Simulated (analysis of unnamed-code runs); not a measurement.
# Image-charge correction for Se_Cl in Li₂ZnCl₄, charge −1

Se on a Cl site in Li₂ZnCl₄ (Fd3̄m), in a supercell of 56 atoms by PBEsol. The plot shows how the electrostatic potential at each atom differs from that in the perfect host once the defect carries the charge −1, beside the potential of a point charge in the host's dielectric, repeated with the cell.

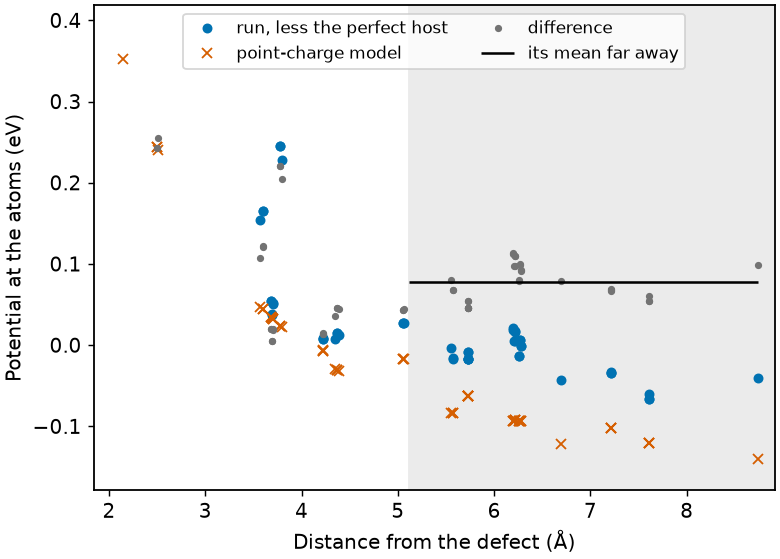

Near the defect the model needn't fit, since the charge is spread out and the atoms there have moved; far away the two should differ by a constant alone. The shaded range begins at 5.1 Å, the radius of the largest sphere that fits into the cell around the defect. Over the 29 atoms there the difference averages 0.077 eV, with a spread of 0.022 eV. The correction to the formation energy is the model's energy plus the charge times that shift: 0.248 + (−1) × (0.077) = 0.171 eV. The marks of four atoms near the defect lie partly outside the plot.

Values given without a source come from calculations.

Wall times in the study that this comes from, which may hold more runs than are used here (cutoff 420 eV), all on 2 threads of Arm Neoverse V1, shared host:

| run | level | formula | atoms | charge | k-mesh | wall time |
| --- | --- | --- | --- | --- | --- | --- |
| cell relaxation | PBEsol | Se | 3 | 0 | 6×6×5 | 20 s |
| relaxation of atoms | PBEsol | Li16Zn8SeCl31 | 56 | -1 | 1×1×1 | 2.4 min |
| relaxation of atoms | PBEsol, spin-polarised | Li16Zn8SeCl31 | 56 | 0 | 1×1×1 | 8.6 min |
